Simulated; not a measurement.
**Single-point calculation of GaSiH$_{5}$Cl$_{2}$**

- system: GaSiH$_{5}$Cl$_{2}$
- method: RKS PBE-D4/STO-3G

The geometry is the reactant side of a reaction. The reaction was set up to form Ga1–Si6 and H2–H5 and to break Ga1–H2 and H5–Si6 (atoms counted from 1 in the order of the input); sticks are drawn by distance alone. The geometry comes from this level: PBE0-D4/def2-TZVP.

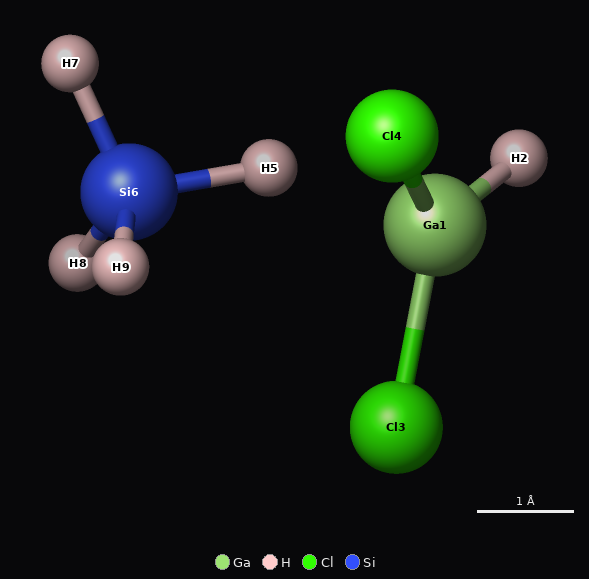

*The structure (ball-and-stick view, seen at a tilt; atoms are numbered from 1 in the order of the input). Sticks mark near contacts.*

Bond lengths as drawn: Cl–Ga 2.15 Å, Ga–H 1.55 Å and H–Si 1.48 to 1.51 Å.

Input file
```yaml
crystal:
  periodic: [false, false, false]
  atoms:
    - {symbol: Ga, position_ang: [-1.747918, 0.287325, -0.123710]}
    - {symbol: H, position_ang: [-2.611715, -0.782044, 0.586615]}
    - {symbol: Cl, position_ang: [-1.372384, 0.218931, -2.236358]}
    - {symbol: Cl, position_ang: [-1.293703, 2.172286, 0.797311]}
    - {symbol: H, position_ang: [-0.004979, -0.677839, 0.451147]}
    - {symbol: Si, position_ang: [1.447521, -0.359554, 0.180253]}
    - {symbol: H, position_ang: [2.079810, -0.225787, 1.512288]}
    - {symbol: H, position_ang: [1.979570, -1.522566, -0.565202]}
    - {symbol: H, position_ang: [1.523797, 0.889349, -0.602245]}
basis:
  gaussian: {orbitals: STO-3G}
hamiltonian: {xc: pbe, dispersion: d4}
```

Machine: 8 threads of Arm Neoverse V1, 23 GiB of memory available, shared host.

Launched with:
```bash
dft run in.yaml --threads 8 --pin off --events-out ev --progress --plain --max-ram 19148MiB
```

The program's output
```
Functional definition: PBE
  name "PBE"
  cite "Perdew, Burke & Ernzerhof, Phys. Rev. Lett. 77, 3865 (1996) doi:10.1103/PhysRevLett.77.3865"
  parent pbe
  parameter kappa = 0.804
  parameter beta = 0.06672455060314922
  exchange = pbe_x(kappa = kappa, mu = beta*pi^2/3)
  correlation = pbe_c(beta = beta)
538 factors; integrals over basis functions are off by at most 2.6e-5 eV
mean field evaluation 1: about -83241.1049 eV, gradient 2.9e2 eV
mean field evaluation 2: about -83981.9903 eV, gradient 5.9e1 eV
mean field evaluation 4: about -82774.7389 eV, gradient 2.5e2 eV
mean field evaluation 8: about -84030.5985 eV, gradient 1.5e2 eV
mean field evaluation 16: about -84379.8242 eV, gradient 1.2e-2 eV
mean field evaluation 32: about -84375.2227 eV, gradient 2.6e1 eV
mean field -84379.82415499 eV, -3100.9013429967 hartree, gradient 6.5e-6 eV, S^2 0.000000; 4 other end points of the search recorded, 0 dependent functions left out
reference -84379.82417852 eV, -3100.9013438615 hartree; 42, 42 occupied and 8, 8 virtual orbitals, 538 factors
Total energy: -84380.08078738 eV, -3100.9107740631 hartree
```

Key numbers

| quantity | value |
| --- | --- |
| outcome | converged |
| total energy | −84380.0808 eV |
| mean-field energy | −84379.8242 eV |
| dispersion energy | −0.2566 eV |
| SCF solution under orbital rotations | stable |
| wall time | 0.75 s (CPU time 4.3 s) |
| peak memory | 0.53 GiB |
